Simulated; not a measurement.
## A series of single points on LiNbO₃

System: LiNbO₃ (P-1, 10 atoms in the cell).
Method: DFT PBE, scalar-relativistic, plane waves, PAW, PAW set soft_1, no spin polarisation.

The 6 runs differ only in the geometry, by a shift of atoms along one path in a fixed cell. The shift s is measured from run 4: O6 moves along the Cartesian direction (0.80, 0.00, −0.61), and Li1, Li2, O5, O7, O8, O9 and O10 with it in fixed proportion. The structure derives from a Materials Project entry.

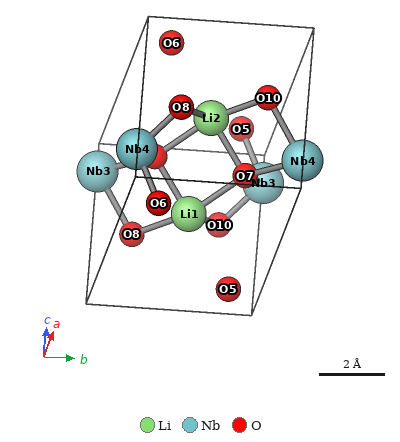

Figure 1. The structure of run 4 (ball-and-stick view of the cell of the calculation, set on other vectors, seen at an oblique angle; atoms are numbered from 1 in the order of the input).

## Input of run 4
```yaml
crystal:
  lattice:
    - [2.5444835965, -4.8848265039, 0.097578051]
    - [2.5444835965, 4.8848265039, 0.097578051]
    - [-1.0176620964, 0.0, 5.0596985177]
  atoms:
    - { symbol: Li, position: [0.3378835762, 0.6880962258, 0.4998936478] }
    - { symbol: Li, position: [0.6621164238, 0.3119037742, 0.5001063522] }
    - { symbol: Nb, position: [0.140968087, 0.8307279696, -0.0352525288] }
    - { symbol: Nb, position: [0.859031913, 0.1692720304, 0.0352525288] }
    - { symbol: O, position: [0.8111994839, 0.8157674023, 0.8051385782] }
    - { symbol: O, position: [0.1888005161, 0.1842325977, 0.1948614218] }
    - { symbol: O, position: [0.0302471696, 0.452967521, 0.764983637] }
    - { symbol: O, position: [0.5408642966, 0.9616882214, 0.2329309752] }
    - { symbol: O, position: [0.9697528304, 0.547032479, 0.235016363] }
    - { symbol: O, position: [0.4591357034, 0.0383117786, 0.7670690248] }
basis:
  ecutwfc: 520.0
kpoints:
  mp_grid: { grid: [6, 6, 6] }
hamiltonian:
  xc: pbe
  pseudopotentials: { kind: paw, paw: { folder: soft_1 } }
scf:
  occupations: { method: gaussian, width: 0.05 }
output:
  forces: true
  stress: true
  eigenvalues: true
```

Command:
```bash
dft run input.yaml --threads 4 --pin off --max-ram 8192MiB --backend cpu --events-out ev --progress --plain --runs-dir out
```

Lattice vectors (Å) and fractional positions of run 4:
```
   2.544484   -4.884827    0.097578
   2.544484    4.884827    0.097578
  -1.017662    0.000000    5.059699
Li  0.337884  0.688096  0.499894
Li  0.662116  0.311904  0.500106
Nb  0.140968  0.830728 -0.035253
Nb  0.859032  0.169272  0.035253
O   0.811199  0.815767  0.805139
O   0.188801  0.184233  0.194861
O   0.030247  0.452968  0.764984
O   0.540864  0.961688  0.232931
O   0.969753  0.547032  0.235016
O   0.459136  0.038312  0.767069
```

Run 5 differs from it as follows:
```diff
-    - { symbol: Li, position: [0.3378835762, 0.6880962258, 0.4998936478] }
-    - { symbol: Li, position: [0.6621164238, 0.3119037742, 0.5001063522] }
-    - { symbol: Nb, position: [0.140968087, 0.8307279696, -0.0352525288] }
-    - { symbol: Nb, position: [0.859031913, 0.1692720304, 0.0352525288] }
-    - { symbol: O, position: [0.8111994839, 0.8157674023, 0.8051385782] }
-    - { symbol: O, position: [0.1888005161, 0.1842325977, 0.1948614218] }
-    - { symbol: O, position: [0.0302471696, 0.452967521, 0.764983637] }
-    - { symbol: O, position: [0.5408642966, 0.9616882214, 0.2329309752] }
-    - { symbol: O, position: [0.9697528304, 0.547032479, 0.235016363] }
-    - { symbol: O, position: [0.4591357034, 0.0383117786, 0.7670690248] }
+    - { symbol: Li, position: [0.3408986062, 0.6850811957, 0.4998936478] }
+    - { symbol: Li, position: [0.6591013938, 0.3149188043, 0.5001063522] }
+    - { symbol: Nb, position: [0.1412402311, 0.8304558256, -0.0352525288] }
+    - { symbol: Nb, position: [0.8587597689, 0.1695441744, 0.0352525288] }
+    - { symbol: O, position: [0.785606407, 0.7901743253, 0.8294241907] }
+    - { symbol: O, position: [0.214393593, 0.2098256747, 0.1705758093] }
+    - { symbol: O, position: [0.0145364503, 0.4455510984, 0.7601957423] }
+    - { symbol: O, position: [0.5482807191, 0.9773989408, 0.23771887] }
+    - { symbol: O, position: [0.9854635497, 0.5544489016, 0.2398042577] }
+    - { symbol: O, position: [0.4517192809, 0.0226010592, 0.76228113] }
```

## Results, with one run withheld

| run | shift s of O6 (Å) | free energy per atom, from the lowest run given (meV) | pressure (GPa) | gap on the mesh (eV) | force along the path (eV/Å) |
| --- | --- | --- | --- | --- | --- |
| 1 | −0.5840 | 104.56 | −5.13 | 2.96 | 5.000 |
| 2 | −0.3893 | 33.52 | −2.22 | 3.41 | 2.446 |
| 3 | −0.1947 | 3.65 | 0.09 | 3.72 | 0.757 |
| 4 | 0.0000 | 0.00 | 1.25 | 3.77 | −0.317 |
| 5 | 0.1947 | ? | ? | ? | ? |
| 6 | 0.3893 | 53.92 | −0.22 | 3.49 | −2.747 |

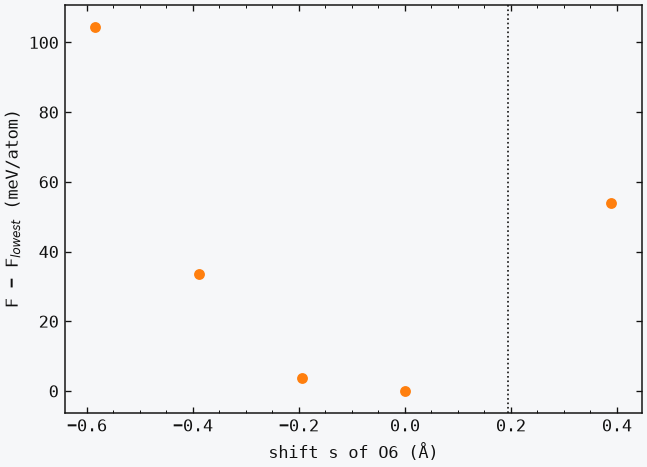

Figure 2. Free energy per atom of the runs given; the dotted line marks run 5.

Estimate the energy of run 5 from the others.

A cubic polynomial in the coordinate, fitted to the 5 runs given, misses them by at most 1.14 meV per atom. With x = s + 0.1557, it reads F = −0.013318 − 49.933 x + 373.37 x² − 184.15 x³ (meV per atom). At run 5 it gives 20.41 meV per atom, and the run itself gives 15.47. The slope of the fit gives a force −dF/ds of −1.439 eV/Å along the path (summed over the atoms that move), and the printed forces give −1.309 eV/Å. The fit has its minimum at s = −0.0851 Å. So low a polynomial doesn't follow these energies more closely. The gap on the mesh lies between 2.96 eV (run 1) and 3.77 eV (run 4); run 5 has 3.71 eV. These are gaps of this functional on this mesh, which can miss the band edges; they aren't the measured gap.

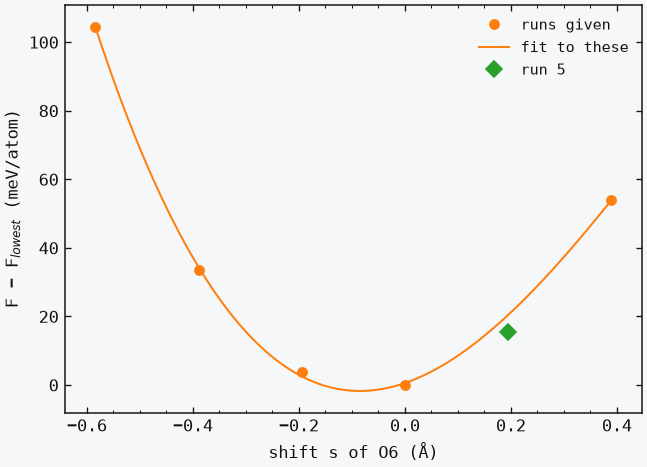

Figure 3. The fit and the withheld run.

## Output, shortened to warnings, some set-up lines, iterations and results (run 5)
```
Basis set: ecut = 520 eV, 3429 PW (Γ), exchange–correlation on 90×90×80 points (8 copies of the dense FFT grid, shifted against one another)
Symmetry: 2 space group operations
k-points: 112 of 216
Initial density: superposition of atomic densities (chi_scale 0.1, normalization cell, long waves kept (reshape's long-wave potential 0.04 eV rms))
[...]
SCF iter   1: F=—  HF=-12930.832971 eV  |F-HF|=—  |Δ(HF+E_count)|=         —  Δρ=8.46e-2  dr2=1.00e1  ethr=3.10e-3  ⟨swp⟩=6.3  Hψ=19372  notcnv=0
SCF iter   2: F=—  HF=-12929.165813 eV  |F-HF|=—  |Δ(HF+E_count)|=    1.67e0  Δρ=4.50e-2  dr2=1.58e0  ethr=3.10e-3  ⟨swp⟩=3.0  Hψ=9786  notcnv=0  defer=447
SCF iter   3: F=—  HF=-12928.990536 eV  |F-HF|=—  |Δ(HF+E_count)|=   1.75e-1  Δρ=2.09e-2  dr2=5.48e-1  ethr=2.32e-3  ⟨swp⟩=2.0  Hψ=7164  notcnv=0  defer=112
SCF iter   4: F=—  HF=-12928.972105 eV  |F-HF|=—  |Δ(HF+E_count)|=   1.84e-2  Δρ=1.11e-2  dr2=1.74e-1  ethr=8.06e-4  ⟨swp⟩=2.9  Hψ=7429  notcnv=0
SCF iter   5: F=—  HF=-12928.959473 eV  |F-HF|=—  |Δ(HF+E_count)|=   1.26e-2  Δρ=2.80e-3  dr2=1.81e-2  ethr=2.56e-4  ⟨swp⟩=2.0  Hψ=6532  notcnv=0
SCF iter   6: F=—  HF=-12928.964340 eV  |F-HF|=—  |Δ(HF+E_count)|=   4.87e-3  Δρ=8.44e-4  dr2=1.98e-3  ethr=2.67e-5  ⟨swp⟩=2.0  Hψ=7217  notcnv=0  defer=40
SCF iter   7: F=—  HF=-12928.966288 eV  |F-HF|=—  |Δ(HF+E_count)|=   1.95e-3  Δρ=5.19e-4  dr2=3.47e-4  ethr=2.92e-6  ⟨swp⟩=2.0  Hψ=6274  notcnv=0  defer=40
SCF iter   8: F=—  HF=-12928.966435 eV  |F-HF|=—  |Δ(HF+E_count)|=   1.47e-4  Δρ=2.53e-4  dr2=7.68e-5  ethr=5.10e-7  ⟨swp⟩=2.0  Hψ=6571  notcnv=0  defer=40
SCF iter   9: F=—  HF=-12928.966432 eV  |F-HF|=—  |Δ(HF+E_count)|=   3.14e-6  Δρ=6.25e-5  dr2=6.32e-6  ethr=1.13e-7  ⟨swp⟩=2.0  Hψ=6269  notcnv=0  defer=40
SCF iter  10: F=—  HF=-12928.966443 eV  |F-HF|=—  |Δ(HF+E_count)|=   1.09e-5  Δρ=1.08e-5  dr2=2.26e-7  ethr=9.29e-9  ⟨swp⟩=2.0  Hψ=6473  notcnv=0  defer=40
SCF iter  11: F=-12928.966443 eV  HF=-12928.966443 eV  |F-HF|=8.02e-9  |Δ(HF+E_count)|=   5.40e-7  Δρ=3.92e-6  dr2=2.30e-8  ethr=1.47e-10  ⟨swp⟩=8.8  Hψ=18643  notcnv=0
SCF 1 converged in 11 iterations: F = -12928.966443 eV  dr2 = 2.30e-8
SCF converged after 11 iterations
Free energy (F): -12928.966443 eV
Harris-Foulkes:  -12928.966443 eV  (|F-HF|=8.02e-9)
Internal energy: -12928.966443 eV  (E = F + TS)
E sigma→0 (E₀):  -12928.966443 eV
Fermi energy:    6.902720 eV
--- Per-component energies (eV) ---
  E_band       = -675.741848
  E_kinetic    = 1790.659598
  E_local      = -5565.482581  (includes V_loc(G=0)·N_el)
  E_nonlocal   = 453.856883
  E_hartree    = 2072.652850
  E_xc         = -781.150334
  E_vxc        = -974.913657  (∫ρ·V_xc dr)
  E_paw        = -7184.568144  (= ΣΔE_a)
  E_vpaw       = -525.171260  (= ΣTr[D̂ρ^β])
  E_aug_tail   = 0.001486  (compensation charges beyond the density's cutoff)
  E_ewald      = -3714.936202
  E_smearing   = -0.000000  (= −TS)
  E_closure    = 0.000000  (closes the sum)
  Σ components = -12928.966443   (vs F -12928.966443, Δ=0.00e0)
--- Forces (eV/Å), atoms counted from 1 ---
  atom   1  Li     0.01449726    -0.03969976    -0.02932553
  atom   2  Li    -0.01449726     0.03969976     0.02932553
  atom   3  Nb    -0.28136267     0.05620345     1.05133145
  atom   4  Nb     0.28136267    -0.05620345    -1.05133145
  atom   5  O      0.45012440    -0.01160220    -0.23960083
  atom   6  O     -0.45012440     0.01160220     0.23960083
  atom   7  O      0.02403368    -0.16906431     0.06455382
  atom   8  O     -0.40242268    -0.09505679     0.18763620
  atom   9  O     -0.02403368     0.16906431    -0.06455382
  atom  10  O      0.40242268     0.09505679    -0.18763620
  max |Σ_I F_I| component: 1.39e-17 eV/Å
--- Stress (GPa, compression-positive) ---
        1.395479       0.354360      -1.706738
        0.354367       0.983994       1.557689
       -1.706731       1.557683       0.835053
  P = ⅓ Tr σ = 1.0715 GPa (10.715 kbar)
```

Cost: 6 timed runs behind this (PBE single point; inputs of 10 atoms) needed 25 to 28 s of wall time each (median 25 s), on 4 threads of Arm Neoverse N1. The hosts were shared, and the program was a development build.
